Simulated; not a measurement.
# MgO (Periclase): under pressure

Aim: for MgO (Periclase), put it under pressure.

The COD entry's cell or inner coordinates are ideal or old and differ from later refinements, so a difference from it is no clean test against experiment.

Method: DFT PBEsol, scalar-relativistic, plane waves, PAW.

2 further runs of the same task are left out: 2 set aside as unsound or not needed.

## (1) Starting point

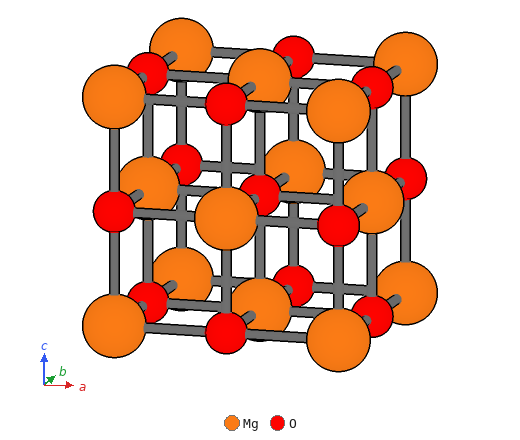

Start, viewed slightly off an axis; magnesium orange, oxygen red. Atoms on the faces are drawn again on the opposite ones. The cell drawn here is the conventional one.

As a file:

```cif
data_structure
_symmetry_space_group_name_H-M 'Fm-3m'
_symmetry_Int_Tables_number 225
_cell_length_a 4.2142
_cell_length_b 4.2142
_cell_length_c 4.2142
_cell_angle_alpha 90.000
_cell_angle_beta 90.000
_cell_angle_gamma 90.000
_cell_volume 74.84
loop_
_atom_site_label
_atom_site_type_symbol
_atom_site_symmetry_multiplicity
_atom_site_Wyckoff_symbol
_atom_site_fract_x
_atom_site_fract_y
_atom_site_fract_z
_atom_site_occupancy
Mg1 Mg 4 a 0.00000 0.00000 0.00000 1
O1 O 4 b 0.50000 0.00000 0.00000 1
```

This cell was relaxed beforehand with the same method: volume 9.36 Å³/atom, gap on the mesh 4.62 eV.

## (2) Relaxing at 5 GPa

At a set pressure the run lowers the enthalpy E + PV, so the energy alone may rise along the way.

Input file input.yaml:

```yaml
crystal:
  lattice:
    - [0.0, 2.1070991429, 2.1070991429]
    - [2.1070991429, 0.0, 2.1070991429]
    - [2.1070991429, 2.1070991429, 0.0]
  atoms:
    - { symbol: Mg, position: [0.0, 0.0, 0.0] }
    - { symbol: O, position: [0.5, 0.5, 0.5] }
basis:
  ecutwfc: 420
kpoints:
  mp_grid: { grid: [10, 10, 10] }
hamiltonian:
  xc: pbesol
scf:
  occupations: { method: fixed }
output:
  forces: true
  stress: true
  eigenvalues: true
relax:
  adjacent_minimum: "off"
  f_tol: 0.001
  max_steps: 60
  cell: { stress_tol: 0.02, p_target: 5.0 }
```

Command:

```console
dft run input.yaml --threads 1 --pin off --max-ram 2560MiB --backend cpu --events-out ev --progress --plain --runs-dir out
```

The program printed:

```text
Warning: RAYON_NUM_THREADS=1 ignored (pool sized by the plan → 1); use --threads N
Engine: dft, x86_64-unknown-linux-gnu
Pseudopotentials: kind: paw
Pseudopotential: Mg, paw, valence charge 10, recommended cutoff 420 eV (normal), Mg.paw
Pseudopotential: O, paw, valence charge 6, recommended cutoff 420 eV (normal), O.paw
Functional definition: PBEsol
  exchange = pbesol_x
  correlation = pbesol_c
Crystal: 2 atoms, lattice volume = 18.710 Å³
Basis set: ecut = 420 eV, 339 PW (Γ), exchange–correlation on 40×40×40 points (8 copies of the dense FFT grid, shifted against one another)
Bands: 12, of which v1, the nominal top of the filled ones, is band 8 counted from 1 (7 counted from 0)
Symmetry: 48 space group operations
Space group: Fm-3m (ITA 225), of the structure as read, at distance tolerance 2.7e-5 Å
k-points: 47 of 1000
Non-local potential: Mg, projectors of the file, l = 0: 3, l = 1: 2, l = 2: 1
Non-local potential: O, projectors of the file, l = 0: 2, l = 1: 2, l = 2: 1
PAW form: soft (Blöchl's): semilocal exchange-correlation on the pseudo side does not see the compensation charge
PAW frozen core: Mg, regenerated for the run's functional, and the local potential with it (the file was generated under x = pbe(κ = 0.804, μ = 0.2195149727645171), c = pbe(β = 0.06672455060314922))
PAW frozen core: O, regenerated for the run's functional, and the local potential with it (the file was generated under x = pbe(κ = 0.804, μ = 0.2195149727645171), c = pbe(β = 0.06672455060314922))
PAW one-centre angular grid: Mg, 110 points (default); XC on 64 Gauss nodes
PAW one-centre angular grid: O, 110 points (default); XC on 64 Gauss nodes
Initial density: superposition of atomic densities (neutral atoms: chi_scale 0, normalization atom), corrected by the library's trained network
Initial wavefunctions: pseudopotential atomic-orbital guess
Functional: x = pbesol(κ = 0.804, μ = 0.12345679012345678), c = pbesol(β = 0.046)
SCF iter   1: F=—  HF=-2475.881017 eV  |F-HF|=—  |Δ(HF+E_count)|=         —  Δρ=1.46e-2  dr2=3.17e-2  ethr=1.77e-3  ⟨swp⟩=4.6  Hψ=2941  notcnv=0  defer=84
preconditioner: auto → none  [insulator: Δε(μ)=4.494 eV  Ē_g=18.274 eV  n_scr=8 (ndim 8)  ℏωp=24.3 eV  f_vac=0.000  ε∞_Penn≈2.8]
SCF iter   2: F=—  HF=-2475.873303 eV  |F-HF|=—  |Δ(HF+E_count)|=   7.71e-3  Δρ=6.95e-3  dr2=5.91e-3  ethr=1.98e-4  ⟨swp⟩=2.1  Hψ=1156  notcnv=0  defer=92
SCF iter   3: F=—  HF=-2475.871436 eV  |F-HF|=—  |Δ(HF+E_count)|=   1.87e-3  Δρ=8.59e-4  dr2=7.02e-5  ethr=3.69e-5  ⟨swp⟩=2.0  Hψ=794  notcnv=0  defer=92
SCF iter   4: F=—  HF=-2475.871402 eV  |F-HF|=—  |Δ(HF+E_count)|=   3.38e-5  Δρ=1.38e-4  dr2=1.64e-6  ethr=4.39e-7  ⟨swp⟩=2.0  Hψ=777  notcnv=0  defer=71
iter 5 did not close the SCF: its close was put off for the readings that it lacked (scf_convergence_deferred on its scf_iter line)
SCF iter   5: F=-2475.871403 eV  HF=-2475.871403 eV  |F-HF|=3.95e-8  |Δ(HF+E_count)|=   1.08e-6  Δρ=2.03e-5  dr2=3.00e-8  ethr=1.03e-8  ⟨swp⟩=2.4  Hψ=821  notcnv=0  defer=61
SCF iter   6: F=-2475.871403 eV  HF=-2475.871403 eV  |F-HF|=3.67e-10  |Δ(HF+E_count)|=   1.93e-8  Δρ=2.57e-6  dr2=3.35e-10  ethr=1.87e-10  ⟨swp⟩=4.9  Hψ=2741  notcnv=0
SCF 1 converged in 6 iterations: F = -2475.871403 eV  dr2 = 3.35e-10
relax step   1: F+E_penalty+E_count = -2475.87140298 eV  Δ(F+E_penalty+E_count) = +0.000e0 eV  max|allowed force component| = 5.621e-30 eV/Å  Δτ_max = 0.0000 Å  P = -0.009 GPa  Ω = 18.710 Å³  (6 SCF iters, dr2 threshold 1.00e-7 eV, accepted)
Crystal: 2 atoms, lattice volume = 18.463 Å³
Initial density: handed on by an earlier stage of this run
Initial wavefunctions: those handed on with the density
iter 1 solved again at ethr=1.59e-6 eV; its pass at ethr=3.10e-3 eV (dr2=2.55e-4 eV) is discarded
SCF iter   1: F=—  HF=-2475.870797 eV  |F-HF|=—  |Δ(HF+E_count)|=         —  Δρ=1.33e-3  dr2=2.52e-4  ethr=1.59e-6  ⟨swp⟩=2.1  Hψ=3355  notcnv=0  defer=80
preconditioner: auto → none  [insulator: Δε(μ)=4.755 eV  Ē_g=18.541 eV  n_scr=8 (ndim 8)  ℏωp=24.4 eV  f_vac=0.000  ε∞_Penn≈2.7]
SCF iter   2: F=—  HF=-2475.870745 eV  |F-HF|=—  |Δ(HF+E_count)|=   5.11e-5  Δρ=6.20e-4  dr2=4.39e-5  ethr=1.58e-6  ⟨swp⟩=2.0  Hψ=835  notcnv=0  defer=70
SCF iter   3: F=—  HF=-2475.870720 eV  |F-HF|=—  |Δ(HF+E_count)|=   2.54e-5  Δρ=2.10e-4  dr2=4.66e-6  ethr=2.74e-7  ⟨swp⟩=2.0  Hψ=706  notcnv=0  defer=4
SCF iter   4: F=—  HF=-2475.870722 eV  |F-HF|=—  |Δ(HF+E_count)|=   1.66e-6  Δρ=5.01e-5  dr2=2.51e-7  ethr=2.91e-8  ⟨swp⟩=2.0  Hψ=748  notcnv=0  defer=1
SCF iter   5: F=-2475.870722 eV  HF=-2475.870722 eV  |F-HF|=2.26e-9  |Δ(HF+E_count)|=   1.41e-7  Δρ=5.69e-6  dr2=3.26e-9  ethr=1.25e-9  ⟨swp⟩=6.0  Hψ=2805  notcnv=0
SCF 2 converged in 5 iterations: F = -2475.870722 eV  dr2 = 3.26e-9
relax step   2: F+E_penalty+E_count = -2475.87072176 eV  Δ(F+E_penalty+E_count) = +6.812e-4 eV  max|allowed force component| = 3.188e-29 eV/Å  Δτ_max = 0.0000 Å  P = +2.243 GPa  Ω = 18.463 Å³  energy of the carried Pulay correction = +1.023e-3 eV  (5 SCF iters, dr2 threshold 2.00e-7 eV, accepted)
Crystal: 2 atoms, lattice volume = 18.170 Å³
iter 1 solved again at ethr=2.45e-6 eV; its pass at ethr=3.10e-3 eV (dr2=3.92e-4 eV) is discarded
SCF iter   1: F=—  HF=-2475.865356 eV  |F-HF|=—  |Δ(HF+E_count)|=         —  Δρ=1.67e-3  dr2=3.91e-4  ethr=2.45e-6  ⟨swp⟩=2.1  Hψ=3362  notcnv=0  defer=85
preconditioner: auto → none  [insulator: Δε(μ)=4.915 eV  Ē_g=18.728 eV  n_scr=8 (ndim 8)  ℏωp=24.6 eV  f_vac=0.000  ε∞_Penn≈2.7]
SCF iter   2: F=—  HF=-2475.865275 eV  |F-HF|=—  |Δ(HF+E_count)|=   8.03e-5  Δρ=7.68e-4  dr2=6.55e-5  ethr=2.44e-6  ⟨swp⟩=2.0  Hψ=837  notcnv=0  defer=77
SCF iter   3: F=—  HF=-2475.865246 eV  |F-HF|=—  |Δ(HF+E_count)|=   2.92e-5  Δρ=2.55e-4  dr2=6.64e-6  ethr=4.09e-7  ⟨swp⟩=2.0  Hψ=743  notcnv=0  defer=9
SCF iter   4: F=—  HF=-2475.865249 eV  |F-HF|=—  |Δ(HF+E_count)|=   2.59e-6  Δρ=5.92e-5  dr2=3.37e-7  ethr=4.15e-8  ⟨swp⟩=2.0  Hψ=748  notcnv=0  defer=9
SCF iter   5: F=-2475.865249 eV  HF=-2475.865249 eV  |F-HF|=3.16e-9  |Δ(HF+E_count)|=   2.03e-7  Δρ=6.56e-6  dr2=4.10e-9  ethr=1.25e-9  ⟨swp⟩=6.0  Hψ=2895  notcnv=0
SCF 3 converged in 5 iterations: F = -2475.865249 eV  dr2 = 4.10e-9
relax step   3: F+E_penalty+E_count = -2475.86524898 eV  Δ(F+E_penalty+E_count) = +5.473e-3 eV  max|allowed force component| = 5.325e-30 eV/Å  Δτ_max = 0.0000 Å  P = +5.108 GPa  Ω = 18.170 Å³  energy of the carried Pulay correction = +2.258e-3 eV  (5 SCF iters, dr2 threshold 2.00e-7 eV, accepted)
Crystal: 2 atoms, lattice volume = 18.180 Å³
iter 1 solved again at ethr=3.56e-9 eV; its pass at ethr=3.10e-3 eV (dr2=5.69e-7 eV) is discarded
SCF iter   1: F=—  HF=-2475.865558 eV  |F-HF|=—  |Δ(HF+E_count)|=         —  Δρ=6.35e-5  dr2=5.43e-7  ethr=3.56e-9  ⟨swp⟩=2.2  Hψ=3279  notcnv=0
preconditioner: auto → none  [insulator: Δε(μ)=4.900 eV  Ē_g=18.713 eV  n_scr=8 (ndim 8)  ℏωp=24.6 eV  f_vac=0.000  ε∞_Penn≈2.7]
SCF iter   2: F=—  HF=-2475.865546 eV  |F-HF|=—  |Δ(HF+E_count)|=   1.25e-5  Δρ=2.86e-5  dr2=9.98e-8  ethr=3.39e-9  ⟨swp⟩=2.0  Hψ=752  notcnv=0
SCF iter   3: F=-2475.865546 eV  HF=-2475.865546 eV  |F-HF|=6.50e-10  |Δ(HF+E_count)|=   2.85e-8  Δρ=7.52e-6  dr2=5.86e-9  ethr=1.81e-10  ⟨swp⟩=5.0  Hψ=2524  notcnv=0
SCF 4 converged in 3 iterations: F = -2475.865546 eV  dr2 = 5.86e-9
relax step   4: F+E_penalty+E_count = -2475.86554574 eV  Δ(F+E_penalty+E_count) = -2.968e-4 eV  max|allowed force component| = 2.340e-29 eV/Å  Δτ_max = 0.0000 Å  P = +4.998 GPa  Ω = 18.180 Å³  energy of the carried Pulay correction = +2.212e-3 eV  (3 SCF iters, dr2 threshold 2.90e-8 eV, accepted)
Initial wavefunctions: pseudopotential atomic-orbital guess (no wavefunctions were taken with the density)
iter 1 solved again at ethr=2.76e-8 eV; its pass at ethr=3.10e-3 eV (dr2=4.41e-6 eV) is discarded
SCF iter   1: F=—  HF=-2475.863690 eV  |F-HF|=—  |Δ(HF+E_count)|=         —  Δρ=2.42e-4  dr2=1.57e-6  ethr=2.76e-8  ⟨swp⟩=3.6  Hψ=4614  notcnv=0  defer=91
SCF iter   2: F=—  HF=-2475.863678 eV  |F-HF|=—  |Δ(HF+E_count)|=   1.23e-5  Δρ=1.12e-4  dr2=5.15e-7  ethr=9.81e-9  ⟨swp⟩=2.0  Hψ=752  notcnv=0  defer=66
SCF iter   3: F=—  HF=-2475.863678 eV  |F-HF|=—  |Δ(HF+E_count)|=   3.22e-7  Δρ=5.34e-5  dr2=8.76e-8  ethr=3.22e-9  ⟨swp⟩=2.0  Hψ=674  notcnv=0  defer=65
SCF iter   4: F=—  HF=-2475.863678 eV  |F-HF|=—  |Δ(HF+E_count)|=   8.50e-8  Δρ=3.48e-6  dr2=5.81e-10  ethr=5.48e-10  ⟨swp⟩=2.0  Hψ=752  notcnv=0  defer=66
SCF iter   5: F=-2475.863678 eV  HF=-2475.863678 eV  |F-HF|=1.82e-12  |Δ(HF+E_count)|=  6.49e-10  Δρ=1.84e-7  dr2=1.60e-12  ethr=1.00e-12  ⟨swp⟩=6.5  Hψ=3324  notcnv=0
SCF 5 converged in 5 iterations: F = -2475.863678 eV  dr2 = 1.60e-12
relax step   5: F+E_penalty+E_count = -2475.86367795 eV  Δ(F+E_penalty+E_count) = +1.868e-3 eV  max|allowed force component| = 2.445e-29 eV/Å  Δτ_max = 0.0000 Å  P = +4.795 GPa  Ω = 18.180 Å³  stress off target by 2.05e-1 GPa  SCF on the basis re-selected at this cell (its energy is not comparable with the rows above)  (5 SCF iters)
basis re-selected at this cell: Δ(F+E_penalty+E_count) = +1.868e-3 eV, ΔP = -0.203 GPa vs the last step (what re-selecting the basis moved, of the pressure what is left beyond the Pulay correction that the steps carried, after the strain that the cell walked since its last selection, with what the two solves' SCF thresholds leave and, on support functions, any second-order correction that the steps lacked; it is no measure of the basis error at this ecutwfc). This SCF's stress stands 2.05e-1 GPa from its target on what of the cell is left free (relax.cell.stress_tol is 2.00e-2 GPa) and its largest allowed force component is 2.45e-29 eV/Å (relax.f_tol is 1.00e-3 eV/Å): not within both, so this SCF does not close the relaxation
Crystal: 2 atoms, lattice volume = 18.160 Å³
iter 1 solved again at ethr=1.29e-8 eV; its pass at ethr=3.10e-3 eV (dr2=2.06e-6 eV) is discarded
SCF iter   1: F=—  HF=-2475.863154 eV  |F-HF|=—  |Δ(HF+E_count)|=         —  Δρ=1.19e-4  dr2=1.99e-6  ethr=1.29e-8  ⟨swp⟩=2.1  Hψ=3251  notcnv=0
preconditioner: auto → none  [insulator: Δε(μ)=4.912 eV  Ē_g=18.727 eV  n_scr=8 (ndim 8)  ℏωp=24.6 eV  f_vac=0.000  ε∞_Penn≈2.7]
SCF iter   2: F=—  HF=-2475.863140 eV  |F-HF|=—  |Δ(HF+E_count)|=   1.33e-5  Δρ=5.40e-5  dr2=3.21e-7  ethr=1.24e-8  ⟨swp⟩=2.0  Hψ=750  notcnv=0
SCF iter   3: F=-2475.863140 eV  HF=-2475.863140 eV  |F-HF|=9.15e-9  |Δ(HF+E_count)|=   7.17e-8  Δρ=1.78e-5  dr2=3.17e-8  ethr=6.59e-10  ⟨swp⟩=5.0  Hψ=2708  notcnv=0
SCF 6 converged in 3 iterations: F = -2475.863140 eV  dr2 = 3.17e-8
relax step   6: F+E_penalty+E_count = -2475.86314027 eV  Δ(F+E_penalty+E_count) = +5.377e-4 eV  max|allowed force component| = 1.183e-30 eV/Å  Δτ_max = 0.0000 Å  P = +4.998 GPa  Ω = 18.160 Å³  energy of the carried Pulay correction = +8.447e-5 eV  (3 SCF iters, dr2 threshold 1.05e-7 eV, accepted)
iter 1 solved again at ethr=3.11e-8 eV; its pass at ethr=3.10e-3 eV (dr2=4.98e-6 eV) is discarded
SCF iter   1: F=—  HF=-2475.863150 eV  |F-HF|=—  |Δ(HF+E_count)|=         —  Δρ=1.72e-5  dr2=3.09e-8  ethr=3.11e-8  ⟨swp⟩=3.5  Hψ=4585  notcnv=0  defer=91
preconditioner: auto → none  [insulator: Δε(μ)=4.911 eV  Ē_g=18.726 eV  n_scr=8 (ndim 8)  ℏωp=24.6 eV  f_vac=0.000  ε∞_Penn≈2.7]
SCF iter   2: F=—  HF=-2475.863134 eV  |F-HF|=—  |Δ(HF+E_count)|=   1.58e-5  Δρ=9.82e-6  dr2=6.47e-9  ethr=1.93e-10  ⟨swp⟩=2.0  Hψ=940  notcnv=0  defer=68
SCF iter   3: F=—  HF=-2475.863134 eV  |F-HF|=—  |Δ(HF+E_count)|=   5.21e-9  Δρ=3.92e-6  dr2=2.30e-9  ethr=4.05e-11  ⟨swp⟩=2.1  Hψ=665  notcnv=0  defer=68
SCF iter   4: F=—  HF=-2475.863134 eV  |F-HF|=—  |Δ(HF+E_count)|=  4.45e-10  Δρ=1.12e-6  dr2=1.32e-10  ethr=1.44e-11  ⟨swp⟩=2.0  Hψ=746  notcnv=0  defer=68
SCF iter   5: F=—  HF=-2475.863134 eV  |F-HF|=—  |Δ(HF+E_count)|=  4.37e-11  Δρ=2.92e-7  dr2=5.34e-12  ethr=1.00e-12  ⟨swp⟩=2.1  Hψ=674  notcnv=0  defer=68
SCF iter   6: F=-2475.863134 eV  HF=-2475.863134 eV  |F-HF|=4.55e-13  |Δ(HF+E_count)|=  9.09e-13  Δρ=7.21e-8  dr2=3.35e-13  ethr=1.00e-12  ⟨swp⟩=7.1  Hψ=2773  notcnv=0
SCF 7 converged in 6 iterations: F = -2475.863134 eV  dr2 = 3.35e-13
relax step   7: F+E_penalty+E_count = -2475.86313381 eV  Δ(F+E_penalty+E_count) = +6.457e-6 eV  max|allowed force component| = 7.593e-30 eV/Å  Δτ_max = 0.0000 Å  P = +4.994 GPa  Ω = 18.160 Å³  stress off target by 5.62e-3 GPa  SCF on the basis re-selected at this cell (its energy is not comparable with the rows above)  (6 SCF iters)
basis re-selected at this cell: Δ(F+E_penalty+E_count) = +6.457e-6 eV, ΔP = -0.003 GPa vs the last step (what re-selecting the basis moved, of the pressure what is left beyond the Pulay correction that the steps carried, after the strain that the cell walked since its last selection, with what the two solves' SCF thresholds leave and, on support functions, any second-order correction that the steps lacked; it is no measure of the basis error at this ecutwfc). This SCF's stress stands 5.62e-3 GPa from its target on what of the cell is left free (relax.cell.stress_tol is 2.00e-2 GPa) and its largest allowed force component is 7.59e-30 eV/Å (relax.f_tol is 1.00e-3 eV/Å): within both
SCF converged after 6 iterations
Free energy (F): -2475.863134 eV
Harris-Foulkes:  -2475.863134 eV  (|F-HF|=4.55e-13)
Internal energy: -2475.863134 eV  (E = F + TS)
E sigma→0 (E₀):  -2475.863134 eV
Fermi energy:    8.370425 eV
--- Per-component energies (eV) ---
  E_band       = -286.150040
  E_kinetic    = 255.830111
  E_local      = -1583.066986  (includes V_loc(G=0)·N_el)
  E_nonlocal   = 143.807309
  E_hartree    = 546.300755
  E_xc         = -104.196897
  E_vxc        = -134.274996  (∫ρ·V_xc dr)
  E_paw        = -433.030423  (= ΣΔE_a)
  E_vpaw       = -61.049574  (= ΣTr[D̂ρ^β])
  E_aug_tail   = 0.002577  (compensation charges beyond the density's cutoff)
  E_ewald      = -1301.603729
  E_core_change = 0.094150  (= ΣΔE_core)
  E_smearing   = -0.000000  (= −TS)
  E_closure    = 0.000000  (closes the sum)
  Σ components = -2475.863134   (vs F -2475.863134, Δ=0.00e0)
--- Forces (eV/Å), atoms counted from 1 ---
  atom   1  Mg    -0.00000000    -0.00000000    -0.00000000
  atom   2  O      0.00000000     0.00000000     0.00000000
  max |Σ_I F_I| component: 1.43e-29 eV/Å
--- Stress (GPa, compression-positive) ---
        4.994379      -0.000000       0.000000
       -0.000000       4.994379      -0.000000
       -0.000000      -0.000000       4.994379
  P = ⅓ Tr σ = 4.9944 GPa (49.944 kbar)
--- Band table (eV; the first three rows and the last of 47) ---
  k-point 0: bands = ["-63.3877", "-30.2991", "-30.2991", "-30.2991", "-8.9721", "8.3704", "8.3704", "8.3704", "13.2819", "24.2034", "24.2034", "24.2034"]
  k-point 1: bands = ["-63.3867", "-30.3088", "-30.3000", "-30.3000", "-8.8550", "7.7033", "8.2992", "8.2992", "13.9124", "22.9165", "24.4527", "24.4527"]
  k-point 2: bands = ["-63.3842", "-30.3342", "-30.3025", "-30.3025", "-8.5330", "6.3385", "8.1178", "8.1178", "15.1015", "21.4075", "24.9704", "24.9704"]
  k-point 46: bands = ["-63.3740", "-30.3660", "-30.3501", "-30.3345", "-7.2497", "4.9048", "5.7389", "6.5680", "19.3756", "20.4560", "20.6537", "24.5633"]
--- Relaxed structure (5 steps of the walk, 5 accepted, 2 SCFs on fresh bases) ---
  F+E_penalty+E_count = -2475.86313381 eV   max|allowed force component| = 7.593e-30 eV/Å   (the final SCF, on the basis selected at the relaxed cell)
  cell:  # Å, volume = 18.1601 Å³
    - [2.3311327050497326e-33, 2.0862311334338774, 2.0862311334338774]
    - [2.0862311334338774, 1.3375351586350926e-33, 2.0862311334338774]
    - [2.0862311334338774, 2.0862311334338774, 1.5795653301976327e-33]
  atoms:
    - { symbol: Mg, position: [-4.284466938613015e-36, 3.451376144991251e-36, 3.927428027027416e-36] }
    - { symbol: O, position: [0.5, 0.5, 0.5] }
```

Wall time 17 s (1 thread of Intel Xeon at 2.50GHz (Skylake/Cascade Lake), shared host); peak memory 0.29 GiB.

Step by step:

```csv
step,energy from step 1 (eV/cell),largest force component (eV/Å),pressure (GPa),volume (Å³)
1,0.0000,0.0000,-0.01,18.71
2,0.0007,0.0000,2.24,18.46
3,0.0062,0.0000,5.11,18.17
4,0.0059,0.0000,5.00,18.18
5,0.0077,0.0000,4.79,18.18
6,0.0083,0.0000,5.00,18.16
7,0.0083,0.0000,4.99,18.16
```

Step 1 is the start. Steps 5, 7 each repeat the geometry before them on a plane-wave basis chosen anew, so the energy can jump there without any move.

Lengths and angles in the start's conventional setting:

«Before» is this run's own start.

|  | before | after | change |
| --- | --- | --- | --- |
| a (Å) | 4.214 | 4.172 | -1.0 % |
| b (Å) | 4.214 | 4.172 | -1.0 % |
| c (Å) | 4.214 | 4.172 | -1.0 % |
| volume (Å³/atom) | 9.36 | 9.08 | -2.9 % |
| shortest distance (Å) | 2.107 | 2.086 | -1.0 % |
| space group (0.01 Å) | Fm-3m | Fm-3m | same |

The run keeps the 48 symmetry operations of the start, so it could not have lowered the symmetry.

[end of part 1 of 4]
